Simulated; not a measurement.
# Run report: TiPt8Se18, geometry relaxation (part 1 of 4)

TiPt8Se18 (defect cell, 27 atoms in the cell), computed with DFT PBE, scalar-relativistic, plane waves, PAW, spin-polarised.

The structure derives from a Materials Project entry. It belongs to a series of runs on one base structure; here: Ti on a Pt site (a), charge +0, atoms relaxed at the host's cell, started again with a moment of 2 μB.

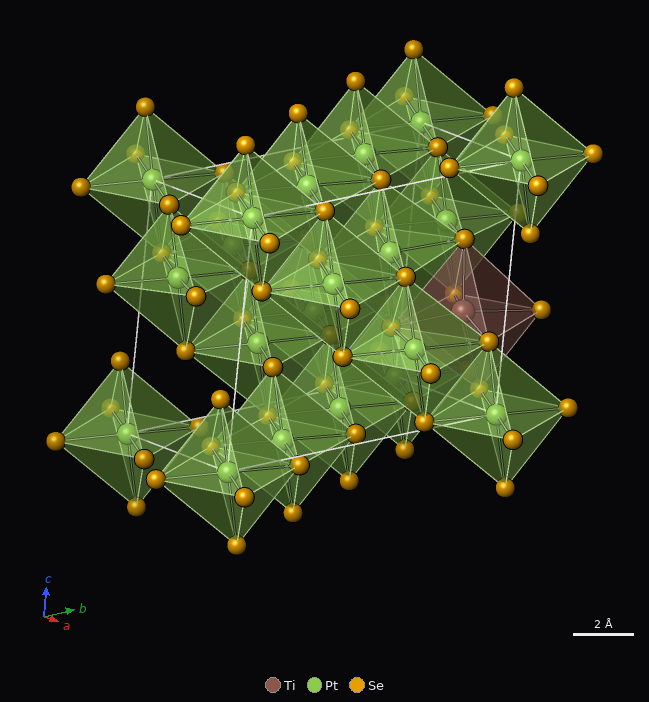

**Figure 1.** The structure as given in the input (polyhedral view of the cell of the calculation, seen slightly off an axis; polyhedra are completed across the faces of the cell). An atom can appear more than once, as a periodic image.

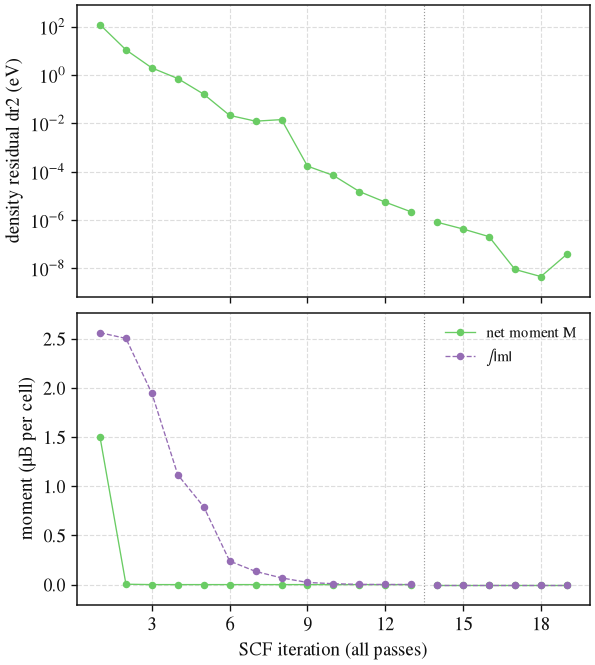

**Figure 2.** Convergence of the self-consistent field: density residual dr2 and magnetic moment against the SCF iteration. The dotted lines part the SCF passes of the relaxation: geometry steps, rejected trials and re-solves on a re-selected basis. The passes take 13 and 6 iterations. The net moment goes from 1.5 to 0.0 μB per cell, and ∫|m| falls to zero.

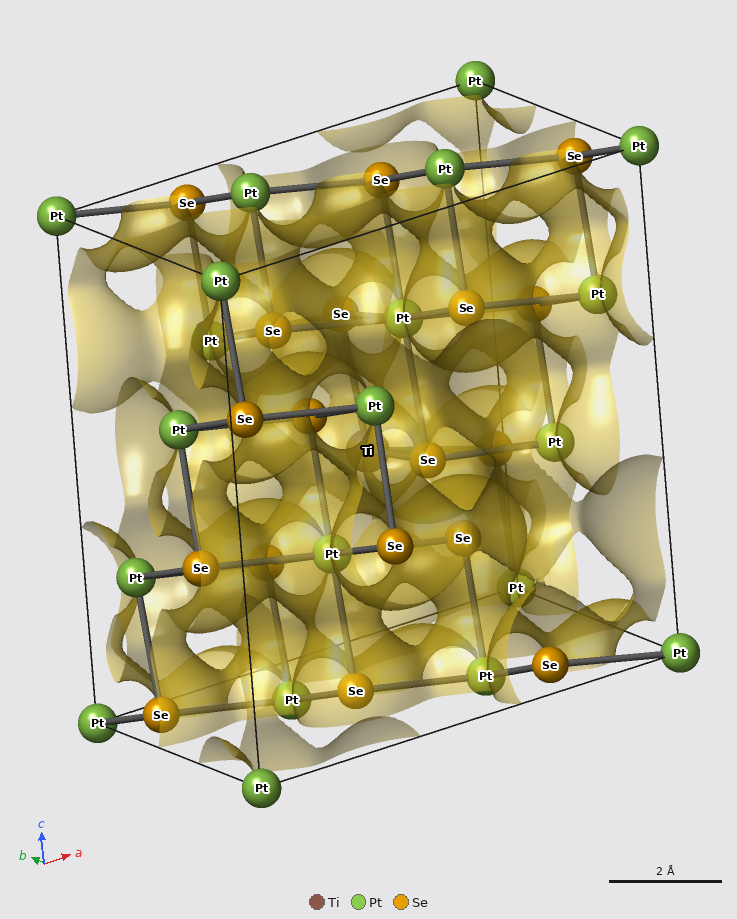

**Figure 3.** Isosurface of the valence pseudo-density at 0.3 e/Å³ (yellow), seen slightly off an axis. Sticks mark near contacts. The outline is the calculation cell. At this value the density is joined into sheets; it holds about 90 % of the electrons treated as valence (semicore included). On the grid the lowest density along these lines, outside the cores, is 0.47 e/Å³ (Ti–Se, 2.50 Å), 0.57 e/Å³ (Pt–Se, 2.52 Å), 0.52 e/Å³ (Pt–Se, 2.56 Å) and 0.4 e/Å³ (Ti–Se, 2.60 Å). Core electrons are frozen (PAW), so the fields are smoothed inside the atomic spheres.

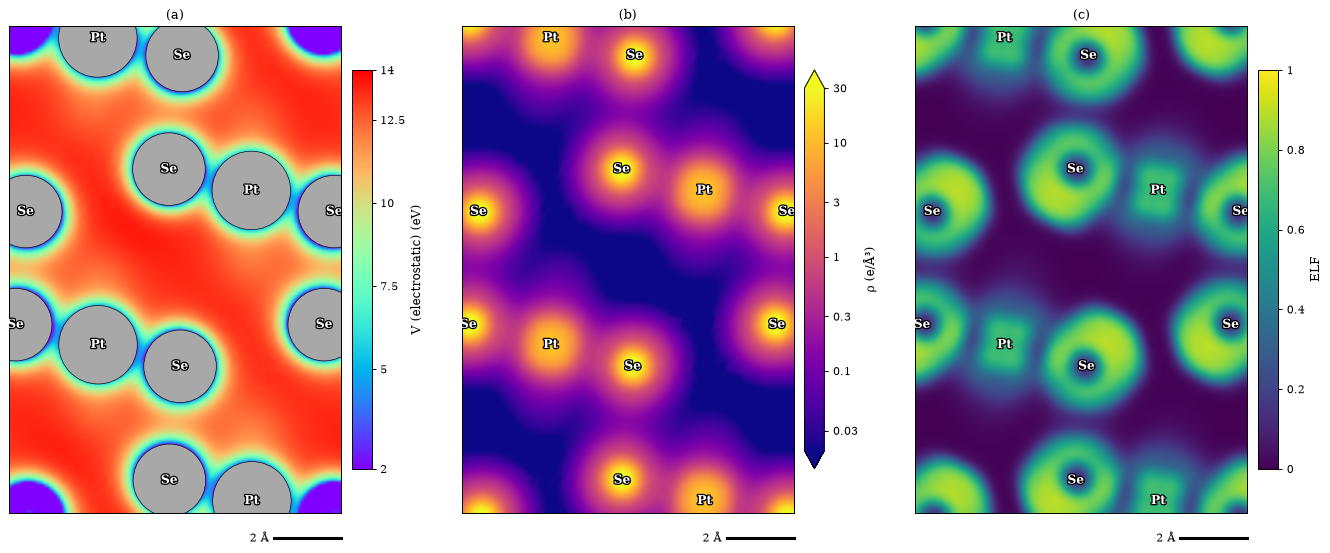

**Figure 4.** (a) electrostatic potential (local pseudopotential plus Hartree) felt by an electron; (b) valence electron density; (c) electron localisation function on the (101̄) plane of the calculation cell. Grey discs, where drawn, cover atomic cores. The section cuts through Pt and Se sites. Pt–Se (2.53 Å): ρ at the midpoint is about 0.55 e/Å³; the ELF is about 0.50 at the midpoint. Pt–Se (2.53 Å): ρ at the midpoint is about 0.55 e/Å³; the ELF is about 0.50 at the midpoint. Away from the nuclei the density in this plane falls to 0.004 e/Å³ at its lowest. The strong features right at Pt lie inside the PAW spheres (semicore, d or f shells) and say nothing about bonding. Outside the cores the potential energy rises away from the atoms and is highest about 2.1 Å from the nearest atoms; outside the discs it spans about 11 eV, and its zero is arbitrary.

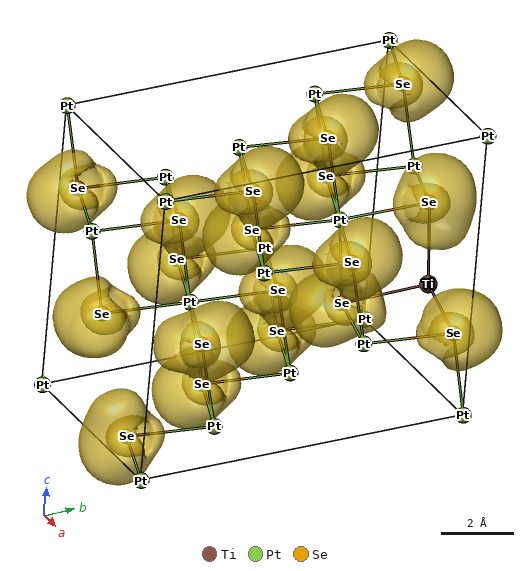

**Figure 5.** Isosurface of the ELF at 0.7 (yellow), seen slightly off an axis. Core shells and regions of very low density are left out. Sticks mark near contacts. The outline is the calculation cell. Profiles from the grid: Ti–Se (2.50 Å): the ELF is about 0.60 at the midpoint. Pt–Se (2.52 Å): the ELF is about 0.50 at the midpoint.

The input that produced these results follows, with the program's output.

**Input file**
```yaml
crystal:
  lattice:
    - [-5.627339259, -3.248945836, 6.5013327979]
    - [5.627339259, -3.248945836, 6.5013327979]
    - [0.0, 6.497891672, 6.5013327979]
  atoms:
    - { symbol: Ti, position: [0.6700190457, -0.0326059718, 0.3620724507], spin: 2.0 }
    - { symbol: Pt, position: [0.6677189725, 0.6699004116, 0.6619332186] }
    - { symbol: Pt, position: [0.3331641389, 0.3333013166, 0.3304856407] }
    - { symbol: Pt, position: [0.9969212915, 0.6693709965, 0.3302049483] }
    - { symbol: Pt, position: [0.3383687646, 0.001851779, 0.6631406822] }
    - { symbol: Pt, position: [0.6679098021, 0.3316107958, 0.0003109463] }
    - { symbol: Pt, position: [0.3355660004, 0.6684629368, -0.0013663498] }
    - { symbol: Pt, position: [1.00011415, 0.3335371743, 0.6634917202] }
    - { symbol: Pt, position: [1.0029443356, 0.0017755719, -0.0014317571] }
    - { symbol: Se, position: [0.7043347578, 0.6871896637, 0.370636955] }
    - { symbol: Se, position: [0.7100845298, 0.3802355394, 0.7084724203] }
    - { symbol: Se, position: [0.3744840246, 0.0436758985, 0.3712566493] }
    - { symbol: Se, position: [0.0424600808, 0.3797496985, 0.3732647197] }
    - { symbol: Se, position: [0.3788870255, 0.7131506761, 0.7095564317] }
    - { symbol: Se, position: [0.7127773415, 0.0416928804, 0.0475785949] }
    - { symbol: Se, position: [0.3791744255, 0.3785762208, 0.04212174] }
    - { symbol: Se, position: [0.0495641849, 0.0438639853, 0.7080638105] }
    - { symbol: Se, position: [0.046078972, 0.7134978741, 0.0409978525] }
    - { symbol: Se, position: [0.6231825468, 0.2836655457, 0.2902219665] }
    - { symbol: Se, position: [0.6309496572, 0.9612185272, 0.6430492242] }
    - { symbol: Se, position: [0.2858224335, 0.6242580286, 0.2883343008] }
    - { symbol: Se, position: [0.9631516418, 0.9612838326, 0.2883630107] }
    - { symbol: Se, position: [0.2896705185, 0.2909751109, 0.6187674212] }
    - { symbol: Se, position: [0.6255281869, 0.6235153548, 0.9515258233] }
    - { symbol: Se, position: [0.2933784458, 0.9586904129, 0.9527142472] }
    - { symbol: Se, position: [0.9564681258, 0.6225819616, 0.6189529383] }
    - { symbol: Se, position: [0.9566151028, 0.2901597041, 0.9533084803] }
  host:
    lattice:
      - [3.751559506, 0.0, 0.0]
      - [-1.875779753, 3.248945836, 0.0]
      - [0.0, 0.0, 6.5013327979]
    atoms:
      - { symbol: Pt, position: [0.0, 0.0, 0.0] }
      - { symbol: Se, position: [0.6666666667, 0.3333333333, 0.799030752] }
      - { symbol: Se, position: [0.3333333333, 0.6666666667, 0.200969248] }
basis:
  ecutwfc: 420
  xc_grid: 2
kpoints:
  mp_grid: { grid: [2, 2, 2], shift: [0.5, 0.5, 0.5] }
hamiltonian:
  xc: pbe
scf:
  occupations: { method: gaussian, width: 0.01 }
output:
  forces: true
  stress: false
  eigenvalues: true
  populations: true
  charged_corrections:
    defect_position: [0.66666667, 0.0, 0.33333333]
    epsilon: [[17.6831, 0.0, 0.0], [0.0, 17.6831, 0.0], [0.0, 0.0, 5.238]]
  write_density: true
  write_potential: true
  elf: true
  volumetric_format: npy
magnetization:
  spin_polarized: true
relax:
  adjacent_minimum: "off"
  f_tol: 0.025
  max_steps: 45
```

Launched with:
```bash
dft run input.yaml --threads 4 --pin off --max-ram 10240MiB --backend cpu --events-out ev --progress --plain --runs-dir out
```

**Output**
```
Engine: dft, x86_64-unknown-linux-gnu
Pseudopotentials: kind: paw
Pseudopotential: Ti, paw, valence charge 12, recommended cutoff 420 eV (normal), Ti.paw
Pseudopotential: Pt, paw, valence charge 18, recommended cutoff 420 eV (normal), Pt.paw
Pseudopotential: Se, paw, valence charge 16, recommended cutoff 420 eV (normal), Se.paw
Functional definition: PBE
  parameter kappa = 0.804
  parameter beta = 0.06672455060314922
  exchange = pbe_x(kappa = kappa, mu = beta*pi^2/3)
  correlation = pbe_c(beta = beta)
Crystal: 27 atoms, lattice volume = 713.180 Å³
Basis set: ecut = 420 eV, 14013 PW (Γ), exchange–correlation on 128×128×128 points (8 copies of the dense FFT grid, shifted against one another)
Bands: 268, of which v1, the nominal top of the filled ones, is band 222 counted from 1 (221 counted from 0)
Symmetry: 1 space group operations
Space group: P1 (ITA 1), of the structure as read, at distance tolerance 8.9e-5 Å
Magnetic group: BNS 1.1 (UNI 1), of the structure as read, at distance tolerance 8.9e-5 Å
k-points: 4 of 8 (time reversal used)
Non-local potential: Ti, projectors of the file, l = 0: 3, l = 1: 2, l = 2: 3, l = 3: 1
Non-local potential: Pt, projectors of the file, l = 0: 3, l = 1: 2, l = 2: 2, l = 3: 1
Non-local potential: Se, projectors of the file, l = 0: 2, l = 1: 2, l = 2: 3, l = 3: 1
PAW form: soft (Blöchl's): semilocal exchange-correlation on the pseudo side does not see the compensation charge
PAW one-centre angular grid: Ti, 590 points (default); XC on 64 Gauss nodes
PAW one-centre angular grid: Pt, 590 points (default); XC on 64 Gauss nodes
PAW one-centre angular grid: Se, 590 points (default); XC on 64 Gauss nodes
Initial density: superposition of atomic densities (chi_scale 0.1, normalization cell, long waves kept (reshape's long-wave potential 0.20 eV rms))
Starting moments: Σ|m| = 2 μB on 1 of 27 sites
Initial wavefunctions: pseudopotential atomic-orbital guess
Functional: x = pbe(κ = 0.804, μ = 0.2195149727645171), c = pbe(β = 0.06672455060314922)
```

The PBE relaxation behind this (27 atoms in its input) needed 86 s of wall time on 4 threads of Intel Xeon 6975P-C (Granite Rapids), with a peak memory of 4 GiB. The machine was shared, and the program was a development build.
